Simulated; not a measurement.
Run report: C$_{3}$H$_{10}$O$_{4}$Ti, molecular dynamics (part 1 of 2)

System: C$_{3}$H$_{10}$O$_{4}$Ti.
Method: RKS PBE/6-31G*.

The geometry comes from this level: PBE0-D4/def2-TZVP. Figures and captions count atoms from 1; the log counts them from 0 in places.

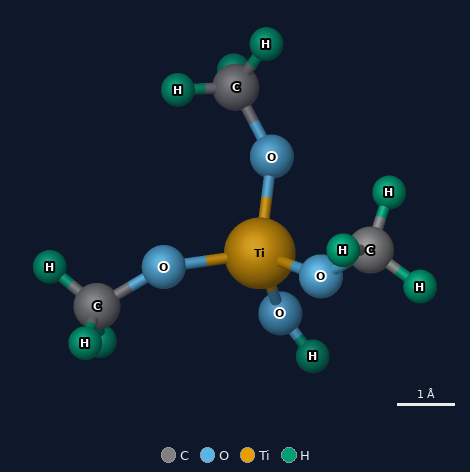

Fig. 1: The structure as given in the input (ball-and-stick view, seen at a tilt). Sticks mark near contacts.

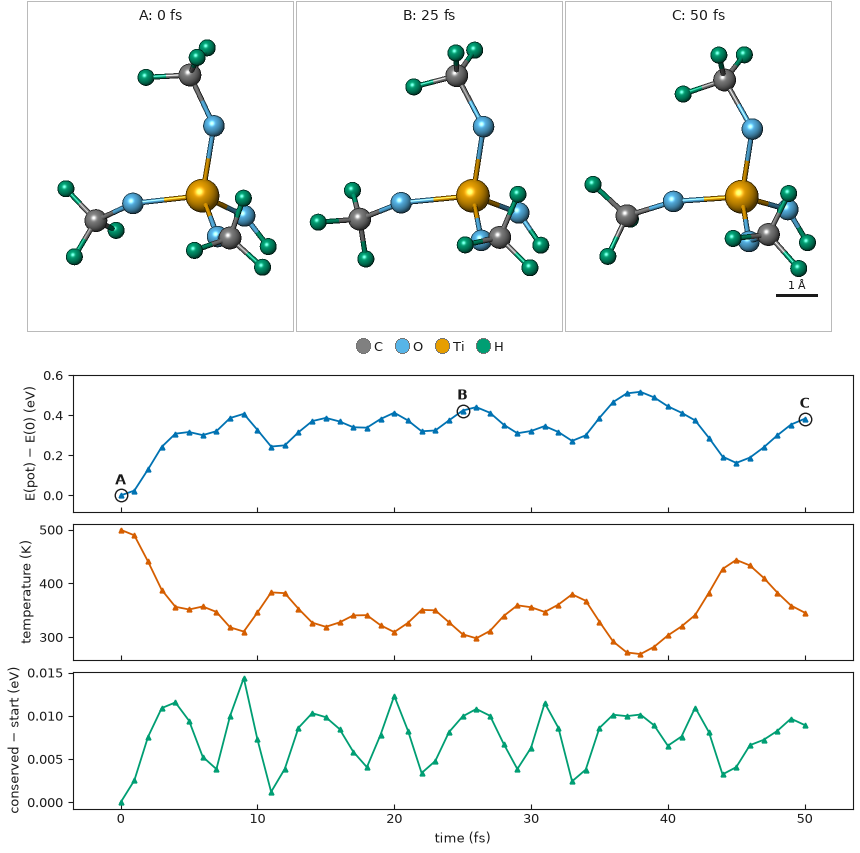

Fig. 2: Frames of the molecular dynamics (ball-and-stick, seen at a tilt) above the curves, on which the letters mark them. The trajectory kept here has 51 frames over 50 fs. The temperature starts at 500 K, ranges from 269 to 500 K and averages 347 K over the second half. The potential energy ends 0.383 eV above its first value. The conserved quantity stays within 0.014 eV. After an unweighted best fit of the last frame on the first, the root-mean-square displacement is 0.72 Å, and H13 has moved furthest (1.77 Å).

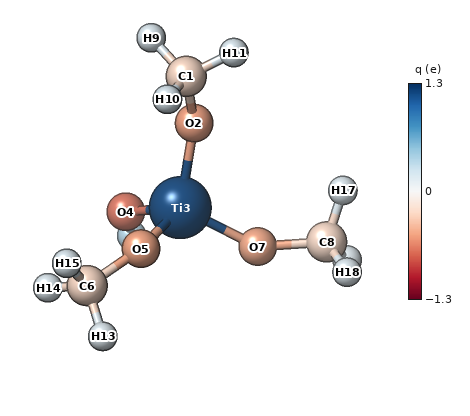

Fig. 3: Mulliken charges, as the colour of each atom (ball-and-stick view, seen at a tilt; atoms are numbered from 1 in the order of the input). By element: C −0.25, O −0.73 to −0.51, Ti +1.20 and H +0.15 to +0.41 e.

The input that produced these results follows, with the program's output.

Input file:
```yaml
crystal:
  periodic: [false, false, false]
  atoms:
    - {symbol: C, position_ang: [-2.181111, 1.621189, -0.214219]}
    - {symbol: O, position_ang: [-1.275380, 0.885354, 0.543749]}
    - {symbol: Ti, position_ang: [0.329644, 0.100252, 0.539624]}
    - {symbol: O, position_ang: [1.397304, 0.856820, 1.796838]}
    - {symbol: O, position_ang: [1.066785, 0.351575, -1.067571]}
    - {symbol: C, position_ang: [2.148944, 0.831946, -1.797094]}
    - {symbol: O, position_ang: [0.144465, -1.646414, 0.867181]}
    - {symbol: C, position_ang: [-0.726926, -2.720397, 1.011859]}
    - {symbol: H, position_ang: [-2.300008, 2.624559, 0.208669]}
    - {symbol: H, position_ang: [-1.844086, 1.718598, -1.252849]}
    - {symbol: H, position_ang: [-3.160101, 1.129988, -0.212524]}
    - {symbol: H, position_ang: [1.917760, 0.430921, 2.478350]}
    - {symbol: H, position_ang: [2.704697, 0.000418, -2.244368]}
    - {symbol: H, position_ang: [2.832145, 1.406229, -1.161066]}
    - {symbol: H, position_ang: [1.797848, 1.483113, -2.604822]}
    - {symbol: H, position_ang: [-0.432688, -3.326780, 1.875192]}
    - {symbol: H, position_ang: [-1.757416, -2.379370, 1.164418]}
    - {symbol: H, position_ang: [-0.699379, -3.356800, 0.120431]}
basis:
  gaussian: {orbitals: "6-31G*"}
hamiltonian: {xc: {name: PBE}}
md: {timestep: 1 fs, n_steps: 50, ensemble: nvt_nose_hoover, temperature: 500, initial_velocities: maxwell_boltzmann, seed: 671}
```

Command:
```bash
dft run in.yaml --threads 5 --pin off --events-out ev --progress --plain --max-ram 66560MiB --backend cpu
```

Log:
```
Functional definition: PBE
  name "PBE"
  cite "Perdew, Burke & Ernzerhof, Phys. Rev. Lett. 77, 3865 (1996) doi:10.1103/PhysRevLett.77.3865"
  parent pbe
  parameter kappa = 0.804
  parameter beta = 0.06672455060314922
  exchange = pbe_x(kappa = kappa, mu = beta*pi^2/3)
  correlation = pbe_c(beta = beta)
1899 factors; their error is unknown
mean field evaluation 1: about -34536.9014 eV, gradient 1.1e2 eV
mean field evaluation 2: about -34043.4602 eV, gradient 5.1e2 eV
mean field evaluation 4: about -34546.1216 eV, gradient 9.7e1 eV
mean field evaluation 8: about -34562.0819 eV, gradient 1.3e0 eV
mean field evaluation 16: about -34561.9783 eV, gradient 2.2e-2 eV
mean field -34561.97831207 eV, -1270.1292760184 hartree, gradient 7.9e-5 eV, S^2 0.000000; 0 other end points of the search recorded, 0 dependent functions left out
the calculation of the forces begins
reference -34561.97839370 eV, -1270.1292790182 hartree; 41, 41 occupied and 120, 120 virtual orbitals, 1899 factors
md step     0: t =     0.00 fs  T =   500.0 K  F+E_penalty+E_count = -34561.97831207 eV  E_kin = 1.034080 eV  conserved = -34560.94423208 eV  (34 SCF iters)
these checks for a lower state are left out or cut short: starts, cluster_reference, orbital_swaps, neighbouring_geometries, increment
1899 factors; their error is unknown
mean field -34561.95419611 eV, -1270.1283897729 hartree, gradient 1.6e-5 eV, S^2 0.000000; 0 other end points of the search recorded, 0 dependent functions left out
the calculation of the forces begins
reference -34561.95427751 eV, -1270.1283927646 hartree; 41, 41 occupied and 120, 120 virtual orbitals, 1899 factors
md step     1: t =     1.00 fs  T =   489.6 K  F+E_penalty+E_count = -34561.95419611 eV  E_kin = 1.012507 eV  conserved = -34560.94168920 eV  (35 SCF iters)
[... from here on the SCF iterations and repeated set-up lines of each step are left out, up to the last step ...]
md step     2: t =     2.00 fs  T =   440.9 K  F+E_penalty+E_count = -34561.84846943 eV  E_kin = 0.911823 eV  conserved = -34560.93665301 eV  (34 SCF iters)
md step     3: t =     3.00 fs  T =   388.1 K  F+E_penalty+E_count = -34561.73596643 eV  E_kin = 0.802673 eV  conserved = -34560.93332560 eV  (35 SCF iters)
md step     4: t =     4.00 fs  T =   356.6 K  F+E_penalty+E_count = -34561.67010211 eV  E_kin = 0.737524 eV  conserved = -34560.93266741 eV  (34 SCF iters)
md step     5: t =     5.00 fs  T =   351.6 K  F+E_penalty+E_count = -34561.66172862 eV  E_kin = 0.727124 eV  conserved = -34560.93478906 eV  (34 SCF iters)
md step     6: t =     6.00 fs  T =   357.1 K  F+E_penalty+E_count = -34561.67725421 eV  E_kin = 0.738614 eV  conserved = -34560.93896319 eV  (35 SCF iters)
md step     7: t =     7.00 fs  T =   347.0 K  F+E_penalty+E_count = -34561.65752575 eV  E_kin = 0.717646 eV  conserved = -34560.94038259 eV  (34 SCF iters)
md step     8: t =     8.00 fs  T =   318.3 K  F+E_penalty+E_count = -34561.59187781 eV  E_kin = 0.658365 eV  conserved = -34560.93422800 eV  (35 SCF iters)
md step     9: t =     9.00 fs  T =   310.5 K  F+E_penalty+E_count = -34561.57101569 eV  E_kin = 0.642134 eV  conserved = -34560.92984540 eV  (35 SCF iters)
md step    10: t =    10.00 fs  T =   346.0 K  F+E_penalty+E_count = -34561.65120182 eV  E_kin = 0.715517 eV  conserved = -34560.93695758 eV  (35 SCF iters)
md step    11: t =    11.00 fs  T =   383.4 K  F+E_penalty+E_count = -34561.73424334 eV  E_kin = 0.792889 eV  conserved = -34560.94301824 eV  (35 SCF iters)
md step    12: t =    12.00 fs  T =   382.0 K  F+E_penalty+E_count = -34561.72824107 eV  E_kin = 0.790002 eV  conserved = -34560.94035123 eV  (35 SCF iters)
md step    13: t =    13.00 fs  T =   352.9 K  F+E_penalty+E_count = -34561.66289742 eV  E_kin = 0.729878 eV  conserved = -34560.93559952 eV  (35 SCF iters)
md step    14: t =    14.00 fs  T =   327.1 K  F+E_penalty+E_count = -34561.60734860 eV  E_kin = 0.676493 eV  conserved = -34560.93391031 eV  (35 SCF iters)
md step    15: t =    15.00 fs  T =   319.3 K  F+E_penalty+E_count = -34561.59121755 eV  E_kin = 0.660392 eV  conserved = -34560.93437781 eV  (34 SCF iters)
md step    16: t =    16.00 fs  T =   327.5 K  F+E_penalty+E_count = -34561.60898793 eV  E_kin = 0.677339 eV  conserved = -34560.93574815 eV  (35 SCF iters)
md step    17: t =    17.00 fs  T =   340.5 K  F+E_penalty+E_count = -34561.63795947 eV  E_kin = 0.704305 eV  conserved = -34560.93836636 eV  (35 SCF iters)
md step    18: t =    18.00 fs  T =   341.0 K  F+E_penalty+E_count = -34561.64001744 eV  E_kin = 0.705240 eV  conserved = -34560.94016124 eV  (35 SCF iters)
md step    19: t =    19.00 fs  T =   322.2 K  F+E_penalty+E_count = -34561.59676721 eV  E_kin = 0.666441 eV  conserved = -34560.93640931 eV  (36 SCF iters)
md step    20: t =    20.00 fs  T =   309.5 K  F+E_penalty+E_count = -34561.56525023 eV  E_kin = 0.640138 eV  conserved = -34560.93190926 eV  (34 SCF iters)
md step    21: t =    21.00 fs  T =   326.7 K  F+E_penalty+E_count = -34561.60397091 eV  E_kin = 0.675609 eV  conserved = -34560.93592796 eV  (35 SCF iters)
md step    22: t =    22.00 fs  T =   350.8 K  F+E_penalty+E_count = -34561.65795191 eV  E_kin = 0.725551 eV  conserved = -34560.94083674 eV  (34 SCF iters)
md step    23: t =    23.00 fs  T =   350.1 K  F+E_penalty+E_count = -34561.65403045 eV  E_kin = 0.723963 eV  conserved = -34560.93944844 eV  (35 SCF iters)
md step    24: t =    24.00 fs  T =   327.8 K  F+E_penalty+E_count = -34561.60370551 eV  E_kin = 0.677938 eV  conserved = -34560.93610740 eV  (35 SCF iters)
md step    25: t =    25.00 fs  T =   305.4 K  F+E_penalty+E_count = -34561.55453047 eV  E_kin = 0.631526 eV  conserved = -34560.93428698 eV  (35 SCF iters)
md step    26: t =    26.00 fs  T =   298.0 K  F+E_penalty+E_count = -34561.53745109 eV  E_kin = 0.616256 eV  conserved = -34560.93342622 eV  (35 SCF iters)
md step    27: t =    27.00 fs  T =   311.7 K  F+E_penalty+E_count = -34561.56571384 eV  E_kin = 0.644744 eV  conserved = -34560.93421302 eV  (34 SCF iters)
md step    28: t =    28.00 fs  T =   339.5 K  F+E_penalty+E_count = -34561.62517172 eV  E_kin = 0.702085 eV  conserved = -34560.93746413 eV  (35 SCF iters)
md step    29: t =    29.00 fs  T =   359.3 K  F+E_penalty+E_count = -34561.66781265 eV  E_kin = 0.743079 eV  conserved = -34560.94037830 eV  (34 SCF iters)
md step    30: t =    30.00 fs  T =   355.8 K  F+E_penalty+E_count = -34561.65672880 eV  E_kin = 0.735796 eV  conserved = -34560.93791838 eV  (34 SCF iters)
md step    31: t =    31.00 fs  T =   347.0 K  F+E_penalty+E_count = -34561.63196008 eV  E_kin = 0.717569 eV  conserved = -34560.93274155 eV  (34 SCF iters)
md step    32: t =    32.00 fs  T =   360.7 K  F+E_penalty+E_count = -34561.66178090 eV  E_kin = 0.745945 eV  conserved = -34560.93560843 eV  (34 SCF iters)
md step    33: t =    33.00 fs  T =   379.8 K  F+E_penalty+E_count = -34561.70598730 eV  E_kin = 0.785497 eV  conserved = -34560.94179781 eV  (35 SCF iters)
md step    34: t =    34.00 fs  T =   367.8 K  F+E_penalty+E_count = -34561.67823224 eV  E_kin = 0.760691 eV  conserved = -34560.94044020 eV  (35 SCF iters)
md step    35: t =    35.00 fs  T =   328.8 K  F+E_penalty+E_count = -34561.59125353 eV  E_kin = 0.680055 eV  conserved = -34560.93562428 eV  (34 SCF iters)
md step    36: t =    36.00 fs  T =   292.0 K  F+E_penalty+E_count = -34561.51217356 eV  E_kin = 0.603914 eV  conserved = -34560.93409423 eV  (35 SCF iters)
md step    37: t =    37.00 fs  T =   271.6 K  F+E_penalty+E_count = -34561.46871295 eV  E_kin = 0.561623 eV  conserved = -34560.93425497 eV  (34 SCF iters)
md step    38: t =    38.00 fs  T =   268.6 K  F+E_penalty+E_count = -34561.46102536 eV  E_kin = 0.555450 eV  conserved = -34560.93407068 eV  (33 SCF iters)
md step    39: t =    39.00 fs  T =   282.1 K  F+E_penalty+E_count = -34561.48894582 eV  E_kin = 0.583529 eV  conserved = -34560.93532611 eV  (34 SCF iters)
md step    40: t =    40.00 fs  T =   303.2 K  F+E_penalty+E_count = -34561.53336797 eV  E_kin = 0.627157 eV  conserved = -34560.93767994 eV  (36 SCF iters)
md step    41: t =    41.00 fs  T =   320.1 K  F+E_penalty+E_count = -34561.56547880 eV  E_kin = 0.662054 eV  conserved = -34560.93661159 eV  (34 SCF iters)
md step    42: t =    42.00 fs  T =   341.3 K  F+E_penalty+E_count = -34561.60398309 eV  E_kin = 0.705781 eV  conserved = -34560.93326581 eV  (35 SCF iters)
md step    43: t =    43.00 fs  T =   382.7 K  F+E_penalty+E_count = -34561.69037981 eV  E_kin = 0.791458 eV  conserved = -34560.93609495 eV  (34 SCF iters)
md step    44: t =    44.00 fs  T =   426.9 K  F+E_penalty+E_count = -34561.78434630 eV  E_kin = 0.882929 eV  conserved = -34560.94099467 eV  (33 SCF iters)
md step    45: t =    45.00 fs  T =   443.9 K  F+E_penalty+E_count = -34561.81597948 eV  E_kin = 0.918022 eV  conserved = -34560.94015789 eV  (34 SCF iters)
md step    46: t =    46.00 fs  T =   433.5 K  F+E_penalty+E_count = -34561.78931905 eV  E_kin = 0.896576 eV  conserved = -34560.93761714 eV  (35 SCF iters)
md step    47: t =    47.00 fs  T =   410.7 K  F+E_penalty+E_count = -34561.73883817 eV  E_kin = 0.849318 eV  conserved = -34560.93699821 eV  (33 SCF iters)
md step    48: t =    48.00 fs  T =   383.2 K  F+E_penalty+E_count = -34561.67848127 eV  E_kin = 0.792479 eV  conserved = -34560.93596674 eV  (34 SCF iters)
```

Timing: the run behind this (18 atoms in its input) took 1.7 min of wall time on 5 threads of AMD EPYC 7R13. The host was shared with other jobs. The program was a development build.
